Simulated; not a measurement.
**Mo2C: geometry relaxation (part 1 of 2)**

System: Mo2C (Pbcn, 12 atoms in the cell).
Method: DFT PBE, scalar-relativistic, plane waves, PAW, no spin polarisation.

The structure derives from an entry of the Crystallography Open Database. Figures and captions count atoms from 1; the log counts them from 0 in places.

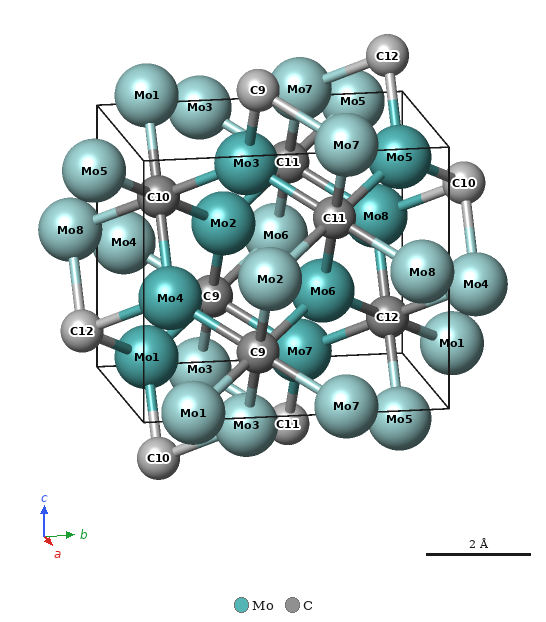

**Figure 1.** The starting structure (ball-and-stick view of the cell of the calculation, seen slightly off an axis; neighbours outside the cell are drawn fainter; atoms are numbered from 1 in the order of the input).

### Results in brief

| quantity | value |
| --- | --- |
| outcome | converged |
| space group (tolerance 0.01 Å) | Pbcn (60) |
| electrons treated | 128 |
| free energy | −40653.6613 eV |
| Fermi energy | 19.691 eV |
| gap on the k-point mesh | none (metallic) |
| pressure | 0.01 GPa |
| final volume | 150.13 Å³ |
| largest force (length of the vector) at the end | 0.001 eV/Å |
| final cell | a = 4.746 Å, b = 6.058 Å, c = 5.222 Å, α = 90.00°, β = 90.00°, γ = 90.00° |
| hardware | 4 threads of Arm Neoverse V1, 24 GiB of memory available, shared host |
| wall time | 2.4 min (CPU time 9.5 min) |
| peak memory | 1.1 GiB |

### Input
```yaml
crystal:
  lattice:
    - [4.735, 0.0, 0.0]
    - [0.0, 6.025, 0.0]
    - [0.0, 0.0, 5.21]
  atoms:
    - { symbol: Mo, position: [0.245, 0.125, 0.083] }
    - { symbol: Mo, position: [0.255, 0.375, 0.583] }
    - { symbol: Mo, position: [0.745, 0.375, 0.917] }
    - { symbol: Mo, position: [0.755, 0.125, 0.417] }
    - { symbol: Mo, position: [0.755, 0.875, 0.917] }
    - { symbol: Mo, position: [0.745, 0.625, 0.417] }
    - { symbol: Mo, position: [0.255, 0.625, 0.083] }
    - { symbol: Mo, position: [0.245, 0.875, 0.583] }
    - { symbol: C, position: [0.0, 0.375, 0.25] }
    - { symbol: C, position: [0.5, 0.125, 0.75] }
    - { symbol: C, position: [0.0, 0.625, 0.75] }
    - { symbol: C, position: [0.5, 0.875, 0.25] }
basis:
  ecutwfc: 420
kpoints:
  mp_grid: { grid: [8, 6, 8] }
hamiltonian:
  xc: pbe
scf:
  occupations: { method: gaussian, width: 0.1 }
output:
  forces: true
  stress: true
  eigenvalues: true
relax:
  adjacent_minimum: "off"
  f_tol: 0.005
  max_steps: 80
  cell: { stress_tol: 0.05 }
```

Launched with:
```bash
dft run input.yaml --threads 4 --pin off --max-ram 10240MiB --backend cpu --events-out ev --progress --plain --runs-dir out
```

### What the program printed
```
Engine: dft, aarch64-unknown-linux-gnu
Pseudopotentials: kind: paw
Pseudopotential: Mo, paw, valence charge 14, recommended cutoff 420 eV (normal), Mo.paw
Pseudopotential: C, paw, valence charge 4, recommended cutoff 420 eV (normal), C.paw
Functional definition: PBE
  parameter kappa = 0.804
  parameter beta = 0.06672455060314922
  exchange = pbe_x(kappa = kappa, mu = beta*pi^2/3)
  correlation = pbe_c(beta = beta)
Crystal: 12 atoms, lattice volume = 148.633 Å³
Basis set: ecut = 420 eV, 2911 PW (Γ), exchange–correlation on 64×90×72 points (8 copies of the dense FFT grid, shifted against one another)
Bands: 77, of which v1, the nominal top of the filled ones, is band 64 counted from 1 (63 counted from 0)
Symmetry: 8 space group operations
Space group: Pbcn (ITA 60), of the structure as read, at distance tolerance 5.3e-5 Å
k-points: 100 of 384
Non-local potential: Mo, projectors of the file, l = 0: 3, l = 1: 2, l = 2: 2, l = 3: 1
Non-local potential: C, projectors of the file, l = 0: 2, l = 1: 2, l = 2: 1
PAW form: soft (Blöchl's): semilocal exchange-correlation on the pseudo side does not see the compensation charge
PAW one-centre angular grid: Mo, 590 points (default); XC on 64 Gauss nodes
PAW one-centre angular grid: C, 110 points (default); XC on 64 Gauss nodes
Initial density: superposition of atomic densities (neutral atoms: chi_scale 0, normalization atom), corrected by the library's trained network
Initial wavefunctions: pseudopotential atomic-orbital guess
Functional: x = pbe(κ = 0.804, μ = 0.2195149727645171), c = pbe(β = 0.06672455060314922)
SCF iter   1: F=—  HF=-40653.583608 eV  |F-HF|=—  |Δ(HF+E_count)|=         —  Δρ=5.15e-3  dr2=1.53e-2  ethr=1.77e-3  ⟨swp⟩=5.8  Hψ=26597  notcnv=0
preconditioner: auto → Kerker (q_TF=auto, 2.661 Å⁻¹)  [metal: Δε(μ)=0.006 eV  Ē_g=6.030 eV  σ=0.100 eV  W_gap=0.03  n_scr=44 (ndim 8)  ℏωp=24.4 eV  f_vac=0.000  D(μ)=6.68/eV (n_scr^D=60)]
SCF iter   2: F=—  HF=-40653.586390 eV  |F-HF|=—  |Δ(HF+E_count)|=   2.78e-3  Δρ=2.86e-3  dr2=4.54e-3  ethr=1.20e-5  ⟨swp⟩=2.4  Hψ=13312  notcnv=0
SCF iter   3: F=—  HF=-40653.588022 eV  |F-HF|=—  |Δ(HF+E_count)|=   1.63e-3  Δρ=3.41e-4  dr2=9.29e-5  ethr=3.55e-6  ⟨swp⟩=2.0  Hψ=10089  notcnv=0
SCF iter   4: F=—  HF=-40653.588242 eV  |F-HF|=—  |Δ(HF+E_count)|=   2.20e-4  Δρ=5.41e-5  dr2=2.55e-6  ethr=7.26e-8  ⟨swp⟩=2.0  Hψ=9953  notcnv=0
SCF iter   5: F=—  HF=-40653.588242 eV  |F-HF|=—  |Δ(HF+E_count)|=   5.22e-7  Δρ=1.23e-5  dr2=1.24e-7  ethr=1.99e-9  ⟨swp⟩=2.4  Hψ=11386  notcnv=0
SCF iter   6: F=-40653.588242 eV  HF=-40653.588242 eV  |F-HF|=1.46e-11  |Δ(HF+E_count)|=   3.19e-8  Δρ=1.65e-6  dr2=2.80e-9  ethr=7.81e-11  ⟨swp⟩=8.3  Hψ=27153  notcnv=0
SCF 1 converged in 6 iterations: F = -40653.588242 eV  dr2 = 2.80e-9
  greatest PAW one-centre occupation: 0.998 electrons in one spin orbital (limit 2), on the Mo atom at site 7 (counted from 0), in its partial waves of l = 0
relax step   1: F+E_penalty+E_count = -40653.58824229 eV  Δ(F+E_penalty+E_count) = +0.000e0 eV  max|allowed force component| = 4.539e-1 eV/Å  Δτ_max = 0.0000 Å  P = +3.016 GPa  Ω = 148.633 Å³  (6 SCF iters, dr2 threshold 1.00e-7 eV, accepted)
Crystal: 12 atoms, lattice volume = 151.257 Å³
Basis set: ecut = 420 eV, 2947 PW (Γ), exchange–correlation on 64×90×72 points (8 copies of the dense FFT grid, shifted against one another)
Initial density: handed on by an earlier stage of this run
Initial wavefunctions: those handed on with the density
iter 1 solved again at ethr=2.83e-5 eV; its pass at ethr=3.10e-3 eV (dr2=3.62e-2 eV) is discarded
SCF iter   1: F=—  HF=-40653.630147 eV  |F-HF|=—  |Δ(HF+E_count)|=         —  Δρ=5.56e-3  dr2=3.68e-2  ethr=2.83e-5  ⟨swp⟩=1.1  Hψ=33799  notcnv=0
preconditioner: auto → Kerker (q_TF=auto, 2.653 Å⁻¹)  [metal: Δε(μ)=0.007 eV  Ē_g=5.928 eV  σ=0.100 eV  W_gap=0.04  n_scr=44 (ndim 8)  ℏωp=24.2 eV  f_vac=0.000  D(μ)=6.72/eV (n_scr^D=60)]
SCF iter   2: F=—  HF=-40653.624574 eV  |F-HF|=—  |Δ(HF+E_count)|=   5.57e-3  Δρ=2.92e-3  dr2=7.88e-3  ethr=2.83e-5  ⟨swp⟩=2.0  Hψ=9344  notcnv=0
SCF iter   3: F=—  HF=-40653.623609 eV  |F-HF|=—  |Δ(HF+E_count)|=   9.65e-4  Δρ=5.78e-4  dr2=2.53e-4  ethr=6.16e-6  ⟨swp⟩=2.1  Hψ=10362  notcnv=0
SCF iter   4: F=—  HF=-40653.623889 eV  |F-HF|=—  |Δ(HF+E_count)|=   2.80e-4  Δρ=5.92e-5  dr2=3.72e-6  ethr=1.97e-7  ⟨swp⟩=2.7  Hψ=12829  notcnv=0
iter 5 did not close the SCF: its close was put off for the readings that it lacked (scf_convergence_deferred on its scf_iter line)
SCF iter   5: F=-40653.623889 eV  HF=-40653.623889 eV  |F-HF|=7.14e-8  |Δ(HF+E_count)|=   7.40e-7  Δρ=1.24e-5  dr2=2.32e-7  ethr=2.90e-9  ⟨swp⟩=2.0  Hψ=10486  notcnv=0
SCF iter   6: F=-40653.623889 eV  HF=-40653.623889 eV  |F-HF|=7.71e-9  |Δ(HF+E_count)|=   2.56e-8  Δρ=2.60e-6  dr2=1.47e-8  ethr=1.81e-10  ⟨swp⟩=2.2  Hψ=23543  notcnv=0
SCF 2 converged in 6 iterations: F = -40653.623889 eV  dr2 = 1.47e-8
relax step   2: F+E_penalty+E_count = -40653.62388946 eV  Δ(F+E_penalty+E_count) = -3.565e-2 eV  max|allowed force component| = 2.241e-1 eV/Å  Δτ_max = 0.0304 Å  P = -1.924 GPa  Ω = 151.257 Å³  energy of the carried Pulay correction = -2.909e-3 eV  (6 SCF iters, dr2 threshold 1.20e-6 eV, accepted)
Crystal: 12 atoms, lattice volume = 150.334 Å³
iter 1 solved again at ethr=4.41e-6 eV; its pass at ethr=3.10e-3 eV (dr2=5.64e-3 eV) is discarded
SCF iter   1: F=—  HF=-40653.652145 eV  |F-HF|=—  |Δ(HF+E_count)|=         —  Δρ=2.18e-3  dr2=5.69e-3  ethr=4.41e-6  ⟨swp⟩=2.0  Hψ=37121  notcnv=0
preconditioner: auto → Kerker (q_TF=auto, 2.656 Å⁻¹)  [metal: Δε(μ)=0.015 eV  Ē_g=5.986 eV  σ=0.100 eV  W_gap=0.08  n_scr=44 (ndim 8)  ℏωp=24.2 eV  f_vac=0.000  D(μ)=6.70/eV (n_scr^D=60)]
SCF iter   2: F=—  HF=-40653.651234 eV  |F-HF|=—  |Δ(HF+E_count)|=   9.12e-4  Δρ=1.24e-3  dr2=1.67e-3  ethr=4.41e-6  ⟨swp⟩=2.0  Hψ=8517  notcnv=0
SCF iter   3: F=—  HF=-40653.650882 eV  |F-HF|=—  |Δ(HF+E_count)|=   3.52e-4  Δρ=1.86e-4  dr2=4.01e-5  ethr=1.30e-6  ⟨swp⟩=2.0  Hψ=10802  notcnv=0
SCF iter   4: F=—  HF=-40653.651112 eV  |F-HF|=—  |Δ(HF+E_count)|=   2.30e-4  Δρ=3.70e-5  dr2=1.25e-6  ethr=3.13e-8  ⟨swp⟩=2.0  Hψ=10824  notcnv=0
iter 5 did not close the SCF: its close was put off for the readings that it lacked (scf_convergence_deferred on its scf_iter line)
SCF iter   5: F=-40653.651112 eV  HF=-40653.651112 eV  |F-HF|=1.43e-8  |Δ(HF+E_count)|=   1.42e-7  Δρ=6.43e-6  dr2=5.45e-8  ethr=9.80e-10  ⟨swp⟩=2.3  Hψ=12235  notcnv=0
SCF iter   6: F=-40653.651112 eV  HF=-40653.651112 eV  |F-HF|=6.26e-10  |Δ(HF+E_count)|=   3.74e-9  Δρ=1.20e-6  dr2=2.06e-9  ethr=4.25e-11  ⟨swp⟩=1.8  Hψ=20610  notcnv=0
SCF 3 converged in 6 iterations: F = -40653.651112 eV  dr2 = 2.06e-9
  greatest PAW one-centre occupation: 0.998 electrons in one spin orbital (limit 2), on the Mo atom at site 6 (counted from 0), in its partial waves of l = 0
relax step   3: F+E_penalty+E_count = -40653.65111224 eV  Δ(F+E_penalty+E_count) = -2.722e-2 eV  max|allowed force component| = 1.923e-1 eV/Å  Δτ_max = 0.0134 Å  P = -0.353 GPa  Ω = 150.334 Å³  energy of the carried Pulay correction = -1.892e-3 eV  (6 SCF iters, dr2 threshold 1.20e-6 eV, accepted)
Crystal: 12 atoms, lattice volume = 150.148 Å³
iter 1 solved again at ethr=5.38e-6 eV; its pass at ethr=3.10e-3 eV (dr2=6.88e-3 eV) is discarded
SCF iter   1: F=—  HF=-40653.661632 eV  |F-HF|=—  |Δ(HF+E_count)|=         —  Δρ=2.35e-3  dr2=7.52e-3  ethr=5.38e-6  ⟨swp⟩=2.0  Hψ=29799  notcnv=0
preconditioner: auto → Kerker (q_TF=auto, 2.657 Å⁻¹)  [metal: Δε(μ)=0.023 eV  Ē_g=5.991 eV  σ=0.100 eV  W_gap=0.13  n_scr=44 (ndim 8)  ℏωp=24.2 eV  f_vac=0.000  D(μ)=6.48/eV (n_scr^D=56)]
SCF iter   2: F=—  HF=-40653.660061 eV  |F-HF|=—  |Δ(HF+E_count)|=   1.57e-3  Δρ=1.37e-3  dr2=2.66e-3  ethr=5.38e-6  ⟨swp⟩=1.3  Hψ=7741  notcnv=0
SCF iter   3: F=—  HF=-40653.659216 eV  |F-HF|=—  |Δ(HF+E_count)|=   8.46e-4  Δρ=1.41e-4  dr2=1.78e-5  ethr=2.08e-6  ⟨swp⟩=2.0  Hψ=10905  notcnv=0
SCF iter   4: F=—  HF=-40653.659424 eV  |F-HF|=—  |Δ(HF+E_count)|=   2.08e-4  Δρ=2.71e-5  dr2=6.01e-7  ethr=9.37e-10  ⟨swp⟩=4.2  Hψ=36171  notcnv=0
iter 5 did not close the SCF: its close was put off for the readings that it lacked (scf_convergence_deferred on its scf_iter line)
SCF iter   5: F=-40653.659424 eV  HF=-40653.659424 eV  |F-HF|=5.36e-9  |Δ(HF+E_count)|=   3.54e-8  Δρ=4.37e-6  dr2=2.29e-8  ethr=4.69e-10  ⟨swp⟩=2.8  Hψ=13200  notcnv=0
SCF iter   6: F=-40653.659424 eV  HF=-40653.659424 eV  |F-HF|=1.24e-10  |Δ(HF+E_count)|=  9.02e-10  Δρ=1.08e-6  dr2=1.08e-9  ethr=1.79e-11  ⟨swp⟩=1.0  Hψ=18978  notcnv=0
SCF 4 converged in 6 iterations: F = -40653.659424 eV  dr2 = 1.08e-9
relax step   4: F+E_penalty+E_count = -40653.65942355 eV  Δ(F+E_penalty+E_count) = -8.311e-3 eV  max|allowed force component| = 2.111e-2 eV/Å  Δτ_max = 0.0169 Å  P = -0.070 GPa  Ω = 150.148 Å³  energy of the carried Pulay correction = -1.686e-3 eV  (6 SCF iters, dr2 threshold 1.20e-6 eV, accepted)
Crystal: 12 atoms, lattice volume = 150.106 Å³
iter 1 solved again at ethr=7.09e-8 eV; its pass at ethr=3.10e-3 eV (dr2=9.07e-5 eV) is discarded
SCF iter   1: F=—  HF=-40653.659441 eV  |F-HF|=—  |Δ(HF+E_count)|=         —  Δρ=2.55e-4  dr2=9.15e-5  ethr=7.09e-8  ⟨swp⟩=2.0  Hψ=32632  notcnv=0
preconditioner: auto → Kerker (q_TF=auto, 2.657 Å⁻¹)  [metal: Δε(μ)=0.024 eV  Ē_g=5.993 eV  σ=0.100 eV  W_gap=0.13  n_scr=44 (ndim 8)  ℏωp=24.2 eV  f_vac=0.000  D(μ)=6.51/eV (n_scr^D=56)]
SCF iter   2: F=—  HF=-40653.659640 eV  |F-HF|=—  |Δ(HF+E_count)|=   1.99e-4  Δρ=1.41e-4  dr2=2.70e-5  ethr=7.09e-8  ⟨swp⟩=2.0  Hψ=9187  notcnv=0
SCF iter   3: F=—  HF=-40653.659626 eV  |F-HF|=—  |Δ(HF+E_count)|=   1.45e-5  Δρ=2.22e-5  dr2=8.05e-7  ethr=2.11e-8  ⟨swp⟩=2.0  Hψ=10339  notcnv=0
iter 4 did not close the SCF: its close was put off for the readings that it lacked (scf_convergence_deferred on its scf_iter line)
SCF iter   4: F=-40653.659625 eV  HF=-40653.659625 eV  |F-HF|=1.71e-8  |Δ(HF+E_count)|=   2.36e-7  Δρ=5.55e-6  dr2=4.05e-8  ethr=6.29e-10  ⟨swp⟩=2.0  Hψ=10894  notcnv=0
iter 5 did not close the SCF: its close was put off for the readings that it lacked (scf_convergence_deferred on its scf_iter line)
SCF iter   5: F=-40653.659625 eV  HF=-40653.659625 eV  |F-HF|=7.93e-10  |Δ(HF+E_count)|=   9.26e-9  Δρ=1.03e-6  dr2=1.55e-9  ethr=3.16e-11  ⟨swp⟩=2.0  Hψ=10580  notcnv=0
SCF iter   6: F=-40653.659625 eV  HF=-40653.659625 eV  |F-HF|=2.18e-11  |Δ(HF+E_count)|=  3.49e-10  Δρ=2.31e-7  dr2=7.27e-11  ethr=1.21e-12  ⟨swp⟩=1.0  Hψ=20745  notcnv=0
SCF 5 converged in 6 iterations: F = -40653.659625 eV  dr2 = 7.27e-11
relax step   5: F+E_penalty+E_count = -40653.65962536 eV  Δ(F+E_penalty+E_count) = -2.018e-4 eV  max|allowed force component| = 2.694e-3 eV/Å  Δτ_max = 0.0019 Å  P = +0.046 GPa  Ω = 150.106 Å³  energy of the carried Pulay correction = -1.640e-3 eV  (6 SCF iters, dr2 threshold 7.86e-8 eV, accepted)
Crystal: 12 atoms, lattice volume = 150.130 Å³
iter 1 solved again at ethr=3.72e-9 eV; its pass at ethr=3.10e-3 eV (dr2=4.77e-6 eV) is discarded
SCF iter   1: F=—  HF=-40653.659398 eV  |F-HF|=—  |Δ(HF+E_count)|=         —  Δρ=5.71e-5  dr2=4.79e-6  ethr=3.72e-9  ⟨swp⟩=2.0  Hψ=32636  notcnv=0
preconditioner: auto → Kerker (q_TF=auto, 2.657 Å⁻¹)  [metal: Δε(μ)=0.023 eV  Ē_g=5.992 eV  σ=0.100 eV  W_gap=0.13  n_scr=44 (ndim 8)  ℏωp=24.2 eV  f_vac=0.000  D(μ)=6.50/eV (n_scr^D=56)]
SCF iter   2: F=—  HF=-40653.659608 eV  |F-HF|=—  |Δ(HF+E_count)|=   2.10e-4  Δρ=3.15e-5  dr2=1.37e-6  ethr=3.72e-9  ⟨swp⟩=2.0  Hψ=9154  notcnv=0
SCF iter   3: F=—  HF=-40653.659607 eV  |F-HF|=—  |Δ(HF+E_count)|=   3.33e-7  Δρ=5.91e-6  dr2=5.70e-8  ethr=1.07e-9  ⟨swp⟩=2.2  Hψ=10714  notcnv=0
iter 4 did not close the SCF: its close was put off for the readings that it lacked (scf_convergence_deferred on its scf_iter line)
SCF iter   4: F=-40653.659607 eV  HF=-40653.659607 eV  |F-HF|=1.29e-9  |Δ(HF+E_count)|=   1.32e-8  Δρ=1.24e-6  dr2=2.54e-9  ethr=4.46e-11  ⟨swp⟩=2.0  Hψ=10852  notcnv=0
iter 5 did not close the SCF: its close was put off for the readings that it lacked (scf_convergence_deferred on its scf_iter line)
SCF iter   5: F=-40653.659607 eV  HF=-40653.659607 eV  |F-HF|=5.09e-11  |Δ(HF+E_count)|=  5.60e-10  Δρ=2.44e-7  dr2=9.19e-11  ethr=1.99e-12  ⟨swp⟩=2.0  Hψ=10623  notcnv=0
SCF iter   6: F=-40653.659607 eV  HF=-40653.659607 eV  |F-HF|=2.91e-11  |Δ(HF+E_count)|=  3.64e-11  Δρ=5.38e-8  dr2=3.06e-12  ethr=1.00e-12  ⟨swp⟩=2.0  Hψ=18256  notcnv=0
SCF 6 converged in 6 iterations: F = -40653.659607 eV  dr2 = 3.06e-12
relax step   6: F+E_penalty+E_count = -40653.65960725 eV  Δ(F+E_penalty+E_count) = +1.811e-5 eV  max|allowed force component| = 4.904e-4 eV/Å  Δτ_max = 0.0003 Å  P = +0.002 GPa  Ω = 150.130 Å³  energy of the carried Pulay correction = -1.666e-3 eV  (6 SCF iters, dr2 threshold 9.38e-9 eV, accepted)
Initial wavefunctions: pseudopotential atomic-orbital guess (no wavefunctions were taken with the density)
iter 1 solved again at ethr=1.83e-8 eV; its pass at ethr=3.10e-3 eV (dr2=2.35e-5 eV) is discarded
SCF iter   1: F=—  HF=-40653.661020 eV  |F-HF|=—  |Δ(HF+E_count)|=         —  Δρ=1.15e-4  dr2=7.49e-7  ethr=1.83e-8  ⟨swp⟩=3.9  Hψ=50036  notcnv=0
SCF iter   2: F=—  HF=-40653.661258 eV  |F-HF|=—  |Δ(HF+E_count)|=   2.38e-4  Δρ=5.86e-5  dr2=1.77e-7  ethr=5.85e-10  ⟨swp⟩=2.1  Hψ=9217  notcnv=0
SCF iter   3: F=—  HF=-40653.661268 eV  |F-HF|=—  |Δ(HF+E_count)|=   9.49e-6  Δρ=2.78e-6  dr2=8.16e-10  ethr=1.38e-10  ⟨swp⟩=2.1  Hψ=9675  notcnv=0
iter 4 did not close the SCF: its close was put off for the readings that it lacked (scf_convergence_deferred on its scf_iter line)
SCF iter   4: F=-40653.661268 eV  HF=-40653.661268 eV  |F-HF|=1.46e-10  |Δ(HF+E_count)|=   1.58e-8  Δρ=3.67e-7  dr2=4.66e-11  ethr=1.00e-12  ⟨swp⟩=2.4  Hψ=12981  notcnv=0
iter 5 did not close the SCF: its close was put off for the readings that it lacked (scf_convergence_deferred on its scf_iter line)
SCF iter   5: F=-40653.661268 eV  HF=-40653.661268 eV  |F-HF|=7.28e-12  |Δ(HF+E_count)|=  1.46e-10  Δρ=3.01e-8  dr2=8.70e-13  ethr=1.00e-12  ⟨swp⟩=1.0  Hψ=7700  notcnv=0
iter 6 did not close the SCF: its close was put off for the readings that it lacked (scf_convergence_deferred on its scf_iter line)
SCF iter   6: F=-40653.661268 eV  HF=-40653.661268 eV  |F-HF|=0.00e0  |Δ(HF+E_count)|=    0.00e0  Δρ=1.02e-8  dr2=2.27e-13  ethr=1.00e-12  ⟨swp⟩=1.0  Hψ=7700  notcnv=0
iter 7 did not close the SCF: its close was put off for the readings that it lacked (scf_convergence_deferred on its scf_iter line)
SCF iter   7: F=-40653.661268 eV  HF=-40653.661268 eV  |F-HF|=7.28e-12  |Δ(HF+E_count)|=    0.00e0  Δρ=6.82e-9  dr2=7.43e-14  ethr=1.00e-12  ⟨swp⟩=1.0  Hψ=7700  notcnv=0
SCF iter   8: F=-40653.661268 eV  HF=-40653.661268 eV  |F-HF|=7.28e-12  |Δ(HF+E_count)|=  7.28e-12  Δρ=1.49e-9  dr2=2.62e-15  ethr=1.00e-12  ⟨swp⟩=1.7  Hψ=16093  notcnv=0
SCF 7 converged in 8 iterations: F = -40653.661268 eV  dr2 = 2.62e-15
relax step   7: F+E_penalty+E_count = -40653.66126788 eV  Δ(F+E_penalty+E_count) = -1.661e-3 eV  max|allowed force component| = 4.912e-4 eV/Å  Δτ_max = 0.0000 Å  P = +0.013 GPa  Ω = 150.130 Å³  stress off target by 1.61e-2 GPa  SCF on the basis re-selected at this cell (its energy is not comparable with the rows above)  (8 SCF iters)
```

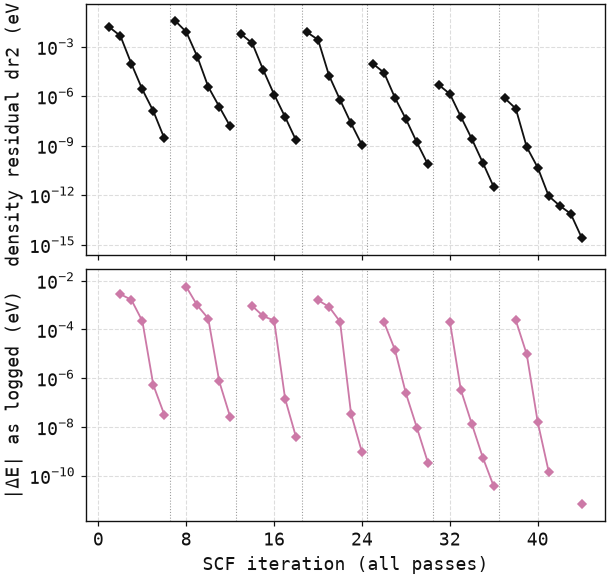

**Figure 2.** Convergence of the self-consistent field: density residual dr2 and size of the energy change against the SCF iteration. The dotted lines part the SCF passes of the relaxation: geometry steps, rejected trials and re-solves on a re-selected basis. The 7 passes take 6 to 8 iterations each, 44 in all.

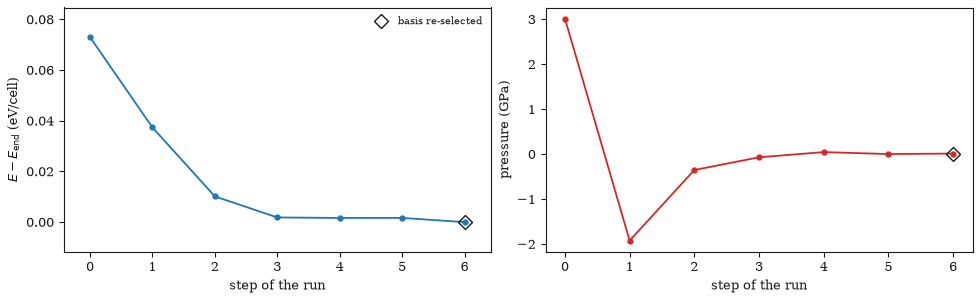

**Figure 3.** Progress of the relaxation, step by step (the first geometry is step 0 here and step 1 in the log).
